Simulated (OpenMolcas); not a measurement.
# A workflow on CHBrF2 (bromodifluoromethane)

Wanted: the energy (HF/ANO-RCC-VDZ), then the energy (CASSCF(6,6)/ANO-RCC-VDZ), then a single-point energy (CASPT2(6,6)/ANO-RCC-VDZ) of CHBrF2 (bromodifluoromethane). 

The results are computed with OpenMolcas 26.06.

**What was measured.**

From NIST CCCBDB, for the gas: dipole moment 1.5 D.

How close the calculation comes is told below.

## Step 1: The system as given

CHBrF2 has 5 atoms, charge 0, and is taken as a singlet. As SMILES, `FC(F)Br`. The shape is that of a PBE0-D4/def2-TZVP optimisation.

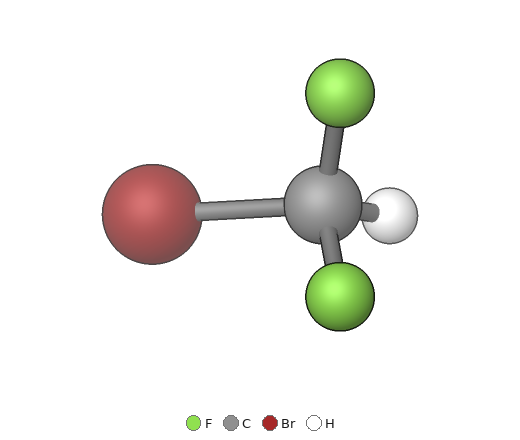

Viewed from a chosen angle; fluorine green, carbon grey, bromine red, hydrogen white.

## Step 2: A single-point energy at HF/ANO-RCC-VDZ (DKH2) (run 1)

Input file step1.input:

```
&gateway
  coord
  5
  angstrom
  F        0.174340      -0.623850       1.201130
  C        0.141760       0.019230       0.034970
  F        0.707870      -0.753840      -0.890480
  Br      -1.695370       0.389750      -0.456680
  H        0.671400       0.968700       0.111060
  basis = ANO-RCC-VDZ
  group = NoSym

&seward

&scf
  prorbitals = 1 1
```

Launch:

```bash
$ export MOLCAS_MEM=1860
$ pymolcas step1.input > step1.log
```

The log of the run (excerpt; [...] marks lines left out):

```text
--- Start Module: gateway ---
[...]
--- Stop Module: gateway /rc=_RC_ALL_IS_WELL_ ---
--- Start Module: seward ---
[...]
      Basis functions           51
--- Stop Module: seward /rc=_RC_ALL_IS_WELL_ ---
[...]
--- Start Module: scf ---
[...]
       Convergence after  11 Iterations
[...]
::    Total SCF energy                              -2841.7990123962
[...]
      Total spin, S                                     0.0000000000
[...]
      Total electronic charge=   60.000000
      Total            charge=   -0.000000
[...]
      Dipole Moment (debye):
      Origin of the operator (angstrom)=   -0.8825    0.0446   -0.2279
                   X=  3.0908E-01               Y=  2.1676E+00               Z= -5.5818E-02           Total=  2.1903E+00
      Quadrupole Moment (debye*angstrom):
[...]
--- Stop Module: scf /rc=_RC_ALL_IS_WELL_ ---
[...]
```

It took 4.2 s on 1 thread of Arm Neoverse V2, shared host; peak memory 0.41 GiB.

## Step 3: A single-point energy at CASSCF(6,6)/ANO-RCC-VDZ (DKH2) (run 2)

Input file step2.input:

```
&GATEWAY
  Coord
  5
  angstrom
  F        0.174340      -0.623850       1.201130
  C        0.141760       0.019230       0.034970
  F        0.707870      -0.753840      -0.890480
  Br      -1.695370       0.389750      -0.456680
  H        0.671400       0.968700       0.111060
  Basis=ANO-RCC-VDZ
  Group=NoSym

&SEWARD

&RASSCF
  FileOrb=$CurrDir/step1.ScfOrb
  Spin=1
  Nactel=6 0 0
  Inactive=27
  Ras2=6
  OrbListing=Nothing
  OrbAppear=Compact
```

Launch:

```bash
$ export MOLCAS_MEM=1860
$ pymolcas step2.input > step2.log
```

The log of the run (excerpt; [...] marks lines left out):

```text
--- Start Module: gateway ---
[...]
--- Stop Module: gateway /rc=_RC_ALL_IS_WELL_ ---
--- Start Module: seward ---
[...]
      Basis functions           51
--- Stop Module: seward /rc=_RC_ALL_IS_WELL_ ---
[...]
--- Start Module: rasscf ---
[...]
      Number of active orbitals                  6
[...]
      Spin quantum number                      0.0
[...]
      Active orbitals                            6
[...]
      Number of CSFs                           175
[...]
      Number of root(s) required                 1
[...]
      Convergence after 19 iterations
[...]
      printout of CI-coefficients larger than  0.05 for root  1
      energy=   -2841.834555
      conf/sym  111111     Coeff  Weight
             1  222000  -0.98532 0.97085
            43  022020   0.13982 0.01955
      Natural orbitals and occupation numbers for root  1
      sym 1:   1.956819   1.991957   1.992462   0.007035   0.044132   0.007595
      ************************************************************************************************************************
      *                                                    Final results                                                     *
[...]
::    RASSCF root number  1 Total energy:  -2841.83455458
[...]
      Total electronic charge=   60.000000
      Total            charge=   -0.000000
[...]
      Dipole Moment (debye):
      Origin of the operator (angstrom)=   -0.8825    0.0446   -0.2279
                   X=  7.6055E-02               Y=  2.2691E+00               Z= -1.2156E-01           Total=  2.2736E+00
      Quadrupole Moment (debye*angstrom):
[...]
--- Stop Module: rasscf /rc=_RC_ALL_IS_WELL_ ---
[...]
```

Wall time 5.1 s (1 thread of Arm Neoverse V2, shared host); peak memory 0.41 GiB.

## Step 4: The energy at CASPT2(6,6)/ANO-RCC-VDZ (DKH2, ipea shift 0.25 Eh, pt2 variant SS) (run 3)

Input file step3.input:

```
* CHBrF2 CASPT2

&GATEWAY
 Coord
 5
 angstrom
 F        0.174340      -0.623850       1.201130
 C        0.141760       0.019230       0.034970
 F        0.707870      -0.753840      -0.890480
 Br      -1.695370       0.389750      -0.456680
 H        0.671400       0.968700       0.111060
 Basis=ANO-RCC-VDZ
 Group=NoSym

&SEWARD

&RASSCF
 FileOrb=$CurrDir/step2.RasOrb
 Spin=1
 Nactel=6 0 0
 Inactive=27
 Ras2=6
 OrbListing=Nothing
 OrbAppear=Compact

&CASPT2
 Imaginary=0.2
```

Launch:

```bash
$ export MOLCAS_MEM=1860
$ pymolcas step3.input > step3.log
```

The log of the run (excerpt; [...] marks lines left out):

```text
--- Start Module: gateway ---
[...]
--- Stop Module: gateway /rc=_RC_ALL_IS_WELL_ ---
[...]
      Basis functions           51
[...]
--- Start Module: rasscf ---
[...]
      Number of active orbitals                  6
[...]
      Spin quantum number                      0.0
[...]
      Active orbitals                            6
[...]
      Number of CSFs                           175
[...]
      Number of root(s) required                 1
[...]
      Convergence after  4 iterations
[...]
      printout of CI-coefficients larger than  0.05 for root  1
      energy=   -2841.834555
      conf/sym  111111     Coeff  Weight
             1  222000  -0.98532 0.97085
            43  022020   0.13982 0.01955
      Natural orbitals and occupation numbers for root  1
      sym 1:   1.956819   1.991957   1.992462   0.007035   0.044132   0.007595
      ************************************************************************************************************************
      *                                                    Final results                                                     *
[...]
::    RASSCF root number  1 Total energy:  -2841.83455458
[...]
      Total electronic charge=   60.000000
      Total            charge=   -0.000000
[...]
      Dipole Moment (debye):
      Origin of the operator (angstrom)=   -0.8825    0.0446   -0.2279
                   X=  7.6046E-02               Y=  2.2691E+00               Z= -1.2157E-01           Total=  2.2736E+00
      Quadrupole Moment (debye*angstrom):
[...]
--- Stop Module: rasscf /rc=_RC_ALL_IS_WELL_ ---
--- Start Module: caspt2 ---
[...]
      E2 (Variational):          -0.3212618543
      Total energy:           -2842.1558164334
[...]
      Reference weight:           0.90568
[...]
::    CASPT2 Root  1     Total energy:  -2842.15581643
[...]
--- Stop Module: caspt2 /rc=_RC_ALL_IS_WELL_ ---
[...]
```

Wall time 4.5 s (1 thread of Arm Neoverse V2, shared host); peak memory 0.41 GiB.

## Step 5: Results

| quantity | value |
| --- | --- |
| run 1, HF/ANO-RCC-VDZ: total energy | -2841.79901 Eh |
| run 1, HF/ANO-RCC-VDZ: dipole moment | 2.19 D |
| run 1, HF/ANO-RCC-VDZ: HOMO energy | -12.41 eV |
| run 1, HF/ANO-RCC-VDZ: LUMO energy | 2.28 eV |
| run 1, HF/ANO-RCC-VDZ: HOMO–LUMO gap | 14.69 eV |
| run 2, CASSCF(6,6)/ANO-RCC-VDZ: total energy | -2841.83455 Eh |
| run 2, CASSCF(6,6)/ANO-RCC-VDZ: dipole moment (CASSCF density) | 2.27 D |
| run 3, CASPT2(6,6)/ANO-RCC-VDZ: total energy | -2842.15582 Eh |
| run 3, CASPT2(6,6)/ANO-RCC-VDZ: dipole moment (CASSCF density) | 2.27 D |

Mulliken charges (run 1, HF/ANO-RCC-VDZ) run from -0.30 on F1 to +0.36 on C2. At HF/ANO-RCC-VDZ: The measured dipole moment is 1.50 D (NIST CCCBDB); the computed value is 0.69 D (46 %) too high. Mulliken charges (run 3, CASPT2(6,6)/ANO-RCC-VDZ) of the CASSCF density run from -0.31 on F1 to +0.38 on C2.
